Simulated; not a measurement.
**AlP+ (quartet): one geometry, many settings at distance Al1–P2 = 6.557 Å**

Aim: run AlP+ (quartet) at one geometry under a spread of methods and options, and see what each costs and gives.

Method: the settings change from run to run; program: unnamed code, Gaussian basis.

25 further runs of the same task are left out: 6 for a known fault of the program, 12 that didn't finish, 7 set aside as unsound or not needed. Runs told in other sessions of the task aren't counted.

## Step 1: What is computed

The geometry derives from a PBE0/def2-TZVP stationary point (not a proven minimum). One bond is set to the value named and the two fragments are kept rigid.

2 atoms, charge 1, spin multiplicity 4.

Atoms are counted from 1 here; the program's logs count them from 0.

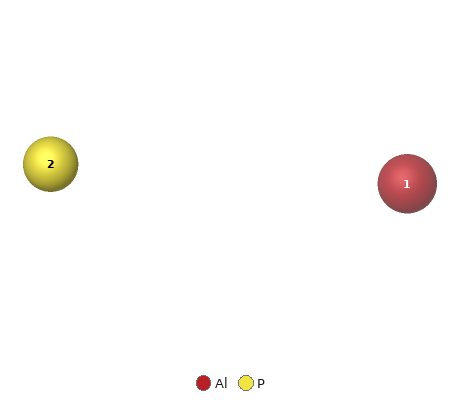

The structure; aluminium red, phosphorus yellow; atoms are numbered from 1 in the order of the file.

## Step 2: NEVPT2(3,8)/6-31G*

Input file in.yaml:

```yaml
crystal:
  periodic: [false, false, false]
  atoms:
    - {symbol: Al, position_ang: [0.000000, 0.000000, 0.000000]}
    - {symbol: P, position_ang: [0.000000, 0.000000, 6.557000]}
basis:
  gaussian: {orbitals: "6-31G*"}
total_charge: 1
magnetization: {spin_polarized: false, initial_magnetization: 3}
correlation: {method: sc_nevpt2, electrons: outside_noble_gas, active_space: {window: {electrons: 3, orbitals: 8}, states: [{multiplicity: 4, weights: [1, 1, 0.5, 1]}]}}
accuracy: high
scf: {lower_state_search: off}
output: {forces: true}
```

Started as:

```bash
dft run in.yaml --threads 1 --pin off --events-out ev --progress --plain --max-ram 2393MiB
```

Output, cut to the lines that bear on the results:

```text
Functional definition: HF
  name "HF"
  cite "Fock, Z. Phys. 61, 126 (1930) doi:10.1007/BF01340294"
  parent pbe
[...]
527 factors; integrals over basis functions are off by at most 3.8e-9 eV
[...]
mean field -15846.36238689 eV, -582.3430766681 hartree, gradient 5.3e-8 eV, S^2 3.750000; 0 other end points of the search recorded, 0 dependent functions left out
reference -15846.36238689 eV, -582.3430766681 hartree; 15, 12 occupied and 23, 26 virtual orbitals, 527 factors
state -15846.25811150 eV, -582.3392446182 hartree
state -15841.89877628 eV, -582.1790420036 hartree
state -15841.89178504 eV, -582.1787850803 hartree
state -15841.88903591 eV, -582.1786840518 hartree
state -15846.25811150 eV, -582.3392446182 hartree; corrected -15848.62131693 eV, -582.4260908158 hartree
state -15841.89877628 eV, -582.1790420036 hartree; corrected -15844.20940833 eV, -582.2639561651 hartree
state -15841.89178504 eV, -582.1787850803 hartree; corrected -15844.22002956 eV, -582.2643464882 hartree
state -15841.88903591 eV, -582.1786840518 hartree; corrected -15844.18368165 eV, -582.2630107273 hartree
an earlier search ended where averaged states of different weights were degenerate, so these states were given the mean of their weights and the orbitals were optimised with it; in the result, neighbours among these states lie up to 2.7e-3 eV apart
WARN: 1 active orbitals are nearly empty or full. The corrections depend on them more than the energy does, and are more stable in an active space without them
[...]
Total energy: -15845.46671676 eV, -582.3101613979 hartree
Atom 0 at     0.000000     0.000000     0.000000 Å, force     0.000000     0.000000     0.037285 eV/Å
Atom 1 at     0.000000     0.000000     6.557000 Å, force    -0.000000    -0.000000    -0.037285 eV/Å
Dipole moment:     0.000000    -0.000000     1.075283 e Å
Checks for a lower state left out: stability, starts, cluster_reference, orbital_swaps, neighbouring_geometries, increment
```

Wall time 4.5 s (1 thread of AMD EPYC 9R45, shared host).

From the report: 28 determinants; active occupations (of the averaged states) 0.78, 0.78, 0.71, 0.71, 0.00, 0.00, 0.00, 0.00. The report marks this result as in doubt.

## Step 3: CCSDT on ROHF/def2-mTZVP

Input file in.yaml:

```yaml
crystal:
  periodic: [false, false, false]
  atoms:
    - {symbol: Al, position_ang: [0.000000, 0.000000, 0.000000]}
    - {symbol: P, position_ang: [0.000000, 0.000000, 6.557000]}
basis:
  gaussian: {orbitals: def2-mTZVP}
total_charge: 1
magnetization: {spin_polarized: false, initial_magnetization: 3}
correlation: {method: ccsdt, electrons: outside_noble_gas, diis_vectors: 1}
scf: {lower_state_search: off}
```

The command is unchanged.

Output, cut to the lines that bear on the results:

```text
Functional definition: HF
  name "HF"
  cite "Fock, Z. Phys. 61, 126 (1930) doi:10.1007/BF01340294"
  parent pbe
[...]
566 factors; integrals over basis functions are off by at most 4.4e-8 eV
[...]
mean field -15847.32769846 eV, -582.3785512138 hartree, gradient 2.5e-6 eV, S^2 3.750000; 0 other end points of the search recorded, 0 dependent functions left out
10 core orbitals not correlated: weight in the atoms' cores, before any rotation towards them, 1.000 or more for the frozen orbitals, at most 0.000 for the correlated occupied ones
reference -15847.32769846 eV, -582.3785512138 hartree; 5, 2 occupied and 29, 32 virtual orbitals, 566 factors
second order -2.27879685 eV of doubles, -0.00155105 eV of singles
cycle   1  -2.82656553 eV  change   -5.5e-1 eV  update   7.1e-2
[...]
cycle  24  -3.11809780 eV  change    6.6e-9 eV  update   3.5e-7
Total energy: -15850.44579625 eV, -582.4931391943 hartree
Checks for a lower state left out: stability, starts, cluster_reference, orbital_swaps, neighbouring_geometries, increment
```

Wall time 1.6 s (1 thread of AMD EPYC 9R45, shared host).

From the report: correlation -3.1181 eV; T1 0.007; largest double amplitude 0.11.

## Step 4: CISDT/def2-SVP

Input file in.yaml:

```yaml
crystal:
  periodic: [false, false, false]
  atoms:
    - {symbol: Al, position_ang: [0.000000, 0.000000, 0.000000]}
    - {symbol: P, position_ang: [0.000000, 0.000000, 6.557000]}
basis:
  gaussian: {orbitals: def2-SVP}
total_charge: 1
magnetization: {spin_polarized: false, initial_magnetization: 3}
correlation: {active_space: {ras: {orbitals: [2, 3, 21], electrons: 7, max_holes: 3, max_particles: 3}, fixed_orbitals: true}}
```

The command is unchanged.

Output:

```text
Functional definition: HF
  name "HF"
  cite "Fock, Z. Phys. 61, 126 (1930) doi:10.1007/BF01340294"
  parent pbe
  exchange = exact_x
  correlation = 0
316 factors; integrals over basis functions are off by at most 6.0e-5 eV
mean field evaluation 1: about -15841.8013 eV, gradient 5.7e0 eV
mean field evaluation 2: about -15841.8133 eV, gradient 5.6e0 eV
mean field evaluation 4: about -15841.9494 eV, gradient 1.1e0 eV
mean field evaluation 8: about -15842.0005 eV, gradient 4.3e-3 eV
mean field -15842.00046052 eV, -582.1827788304 hartree, gradient 1.6e-6 eV, S^2 3.750000; 0 other end points of the search recorded, 0 dependent functions left out
reference -15842.00046052 eV, -582.1827788304 hartree; 15, 12 occupied and 21, 24 virtual orbitals, 316 factors
state -15845.13725705 eV, -582.2980539766 hartree
Total energy: -15845.13725705 eV, -582.2980539766 hartree
```

It took 9 s on 1 thread of AMD EPYC 9R45, shared host.

From the report: 96,465 determinants.

## Step 5: NEVPT2(9,6)/cc-pVDZ

Input file in.yaml:

```yaml
crystal:
  periodic: [false, false, false]
  atoms:
    - {symbol: Al, position_ang: [0.000000, 0.000000, 0.000000]}
    - {symbol: P, position_ang: [0.000000, 0.000000, 6.557000]}
basis:
  gaussian: {orbitals: cc-pVDZ}
total_charge: 1
magnetization: {spin_polarized: false, initial_magnetization: 3}
correlation: {method: sc_nevpt2, electrons: all, active_space: {window: {electrons: 9, orbitals: 6}}}
accuracy: high
output: {forces: true}
```

The command is unchanged.

Output, cut to the lines that bear on the results:

```text
Functional definition: HF
  name "HF"
  cite "Fock, Z. Phys. 61, 126 (1930) doi:10.1007/BF01340294"
  parent pbe
[...]
614 factors; integrals over basis functions are off by at most 2.8e-9 eV
[...]
mean field -15847.30364885 eV, -582.3776674070 hartree, gradient 6.2e-8 eV, S^2 3.750000; 0 other end points of the search recorded, 0 dependent functions left out
reference -15847.30364885 eV, -582.3776674070 hartree; 15, 12 occupied and 21, 24 virtual orbitals, 614 factors
state -15847.30721349 eV, -582.3777984050 hartree
state -15847.30721349 eV, -582.3777984050 hartree; corrected -15849.81950421 eV, -582.4701233864 hartree
WARN: 3 active orbitals are nearly empty or full. The corrections depend on them more than the energy does, and are more stable in an active space without them
[...]
Total energy: -15849.81950421 eV, -582.4701233864 hartree
Atom 0 at     0.000000     0.000000     0.000000 Å, force    -0.000000     0.000000     0.002514 eV/Å
Atom 1 at     0.000000     0.000000     6.557000 Å, force     0.000000    -0.000000    -0.002514 eV/Å
Dipole moment:     0.000000    -0.000000    -3.515020 e Å
```

Run time: 0.72 s. Hardware: 1 thread of AMD EPYC 9R45, shared host.

From the report: 8 determinants; active occupations 2.00, 2.00, 2.00, 1.00, 1.00, 1.00. The report marks this result as in doubt.

## Step 6: CCSD(T)/cc-pVTZ

Input file in.yaml:

```yaml
crystal:
  periodic: [false, false, false]
  atoms:
    - {symbol: Al, position_ang: [0.000000, 0.000000, 0.000000]}
    - {symbol: P, position_ang: [0.000000, 0.000000, 6.557000]}
basis:
  gaussian: {orbitals: cc-pVTZ}
total_charge: 1
magnetization: {spin_polarized: false, initial_magnetization: 3}
hamiltonian: {xc: {name: PBE}, pseudopotentials: {relativity: none}}
correlation: {method: ccsd_t, electrons: outside_noble_gas}
scf: {lower_state_search: light}
output: {forces: true}
```

The command is unchanged.

Output, cut to the lines that bear on the results:

```text
Functional definition: PBE
  name "PBE"
  cite "Perdew, Burke & Ernzerhof, Phys. Rev. Lett. 77, 3865 (1996) doi:10.1103/PhysRevLett.77.3865"
  parent pbe
[...]
409 factors; integrals over basis functions are off by at most 3.7e-4 eV
[...]
mean field -15867.38054445 eV, -583.1154797118 hartree, gradient 2.6e-6 eV, S^2 3.750000; 6 other end points of the search recorded, 0 dependent functions left out
[...]
10 core orbitals not correlated: weight in the atoms' cores, before any rotation towards them, 1.000 or more for the frozen orbitals, at most 0.000 for the correlated occupied ones
reference -15847.04422071 eV, -582.3681335988 hartree; 5, 2 occupied and 53, 56 virtual orbitals, 409 factors
second order -3.08694805 eV of doubles, -0.30627204 eV of singles
cycle   1  -3.93298435 eV  change   -5.4e-1 eV  update   7.8e-2
[...]
cycle  17  -4.23689617 eV  change    2.3e-8 eV  update   3.5e-8
perturbative correction -0.10562292 eV, -0.0038815708 hartree
[...]
Total energy: -15851.38673980 eV, -582.5277182319 hartree
Atom 0 at     0.000000     0.000000     0.000000 Å, force     0.000000    -0.000000     0.009149 eV/Å
Atom 1 at     0.000000     0.000000     6.557000 Å, force    -0.000000     0.000000    -0.009149 eV/Å
Dipole moment:    -0.000000     0.000000    -3.434098 e Å
```

Run time: 6 s. Hardware: 1 thread of AMD EPYC 9R45, shared host; peak memory 0.27 GiB.

From the report: correlation -4.3425 eV; T1 0.071; largest double amplitude 0.11. The orbitals are Kohn-Sham ones, so correlation energy and T1 don't compare with those on Hartree-Fock orbitals.

## Step 7: CISDTQ/STO-3G

Input file in.yaml:

```yaml
crystal:
  periodic: [false, false, false]
  atoms:
    - {symbol: Al, position_ang: [0.000000, 0.000000, 0.000000]}
    - {symbol: P, position_ang: [0.000000, 0.000000, 6.557000]}
basis:
  gaussian: {orbitals: STO-3G}
total_charge: 1
magnetization: {spin_polarized: false, initial_magnetization: 3}
correlation: {active_space: {ras: {orbitals: [2, 3, 3], electrons: 7, max_holes: 4, max_particles: 4}, fixed_orbitals: true}}
```

Launched as before.

Output:

```text
Functional definition: HF
  name "HF"
  cite "Fock, Z. Phys. 61, 126 (1930) doi:10.1007/BF01340294"
  parent pbe
  exchange = exact_x
  correlation = 0
178 factors; integrals over basis functions are off by at most 1.6e-6 eV
mean field evaluation 1: about -15666.9058 eV, gradient 3.4e0 eV
mean field evaluation 2: about -15666.9058 eV, gradient 3.4e0 eV
mean field evaluation 4: about -15666.9269 eV, gradient 1.8e-1 eV
mean field evaluation 8: about -15666.9274 eV, gradient 1.7e-6 eV
mean field -15666.92738034 eV, -575.7489618028 hartree, gradient 1.7e-6 eV, S^2 3.750000; 0 other end points of the search recorded, 0 dependent functions left out
reference -15666.92738034 eV, -575.7489618028 hartree; 15, 12 occupied and 3, 6 virtual orbitals, 178 factors
state -15667.97809195 eV, -575.7875747423 hartree
Total energy: -15667.97809195 eV, -575.7875747423 hartree
```

Wall time 0.12 s (1 thread of AMD EPYC 9R45, shared host).

From the report: 393 determinants.

## Step 8: The runs in one table

 † marks a result that the program doubts.

```
                                        level         correlated  functions  energy (eV)    time
NEVPT2(3,8)/6-31G* (mean of several states) †  outside noble gas         38  -15845.4667   4.5 s
                     CCSDT on ROHF/def2-mTZVP  outside noble gas         44  -15850.4458   1.6 s
                               CISDT/def2-SVP  outside noble gas         36  -15845.1373     9 s
                        NEVPT2(9,6)/cc-pVDZ †                all         36  -15849.8195  0.72 s
            CCSD(T)/cc-pVTZ (on PBE orbitals)  outside noble gas         68  -15851.3867     6 s
                                CISDTQ/STO-3G  outside noble gas         18  -15667.9781  0.12 s
```

## Step 9: Outcome

| quantity | value |
| --- | --- |
| runs | 6 |
| quickest | CISDTQ/STO-3G, 0.12 s |
| slowest | CISDT/def2-SVP, 9 s |

In words: Total energies in different bases, with other cores or another treatment of relativity can't be set against each other. CISDT/def2-SVP took 75 times as long as CISDTQ/STO-3G; the jobs differ in more than the method.
